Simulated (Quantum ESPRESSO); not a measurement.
# GeSe monolayer: projected density of states

GeSe monolayer, with a = 3.820 Å and b = 4.380 Å in the plane. Calculated in Quantum ESPRESSO with the PBE functional (a plane-wave cutoff of 544 eV and 8 × 6 × 1 k-points). The curves are smoothed (Gaussian, σ = 0.27 eV). Zero is the top of the valence band.

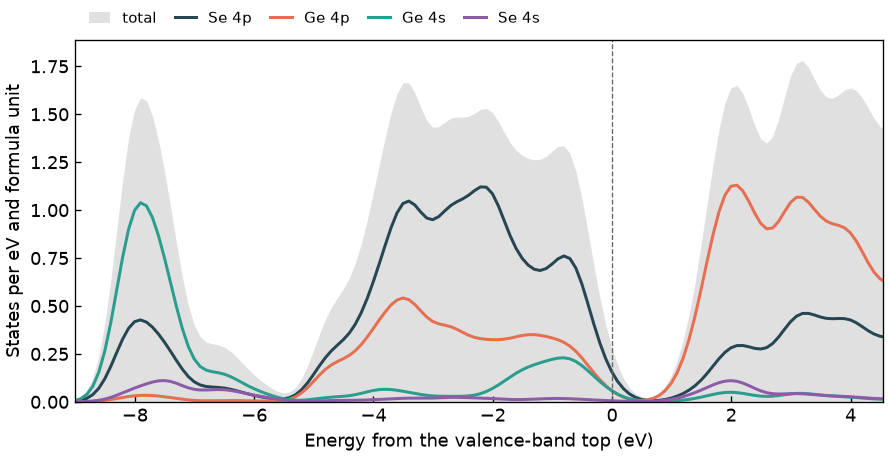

The uppermost 1 eV of the filled states is a mix of Se 4p (58 %), Ge 4p (21 %) and Ge 4s (18 %). A gap of 1.1 eV follows; the lowest empty states (up to 1.5 eV above the edge) are mostly Ge 4p (69 %) with Se 4p (17 %). The filled states in the plot form two groups, 0.8 eV from each other: 6 electrons per formula unit between −5.0 and 0.0 eV (Se 4p leads) and 2 electrons per formula unit between −8.4 and −5.8 eV (Ge 4s leads).

PBE as a rule gives too small a gap.

Wall times in the study that this comes from, which may hold more runs than are used here (PBE, GeSe, 4 atoms, k-mesh 8×6×1, cutoff 544.2 eV), all on 4 MPI ranks of AMD EPYC 9R45 (Zen 5), shared host:

| program | run | wall time |
| --- | --- | --- |
| Quantum ESPRESSO's pw.x | SCF | 15 s |
| Quantum ESPRESSO's projwfc.x | projections | 1.5 s |

Each time is that of one step. Some steps read the files of earlier runs, which need not all be listed here.

[This study's Quantum ESPRESSO runs used version 7.5.]
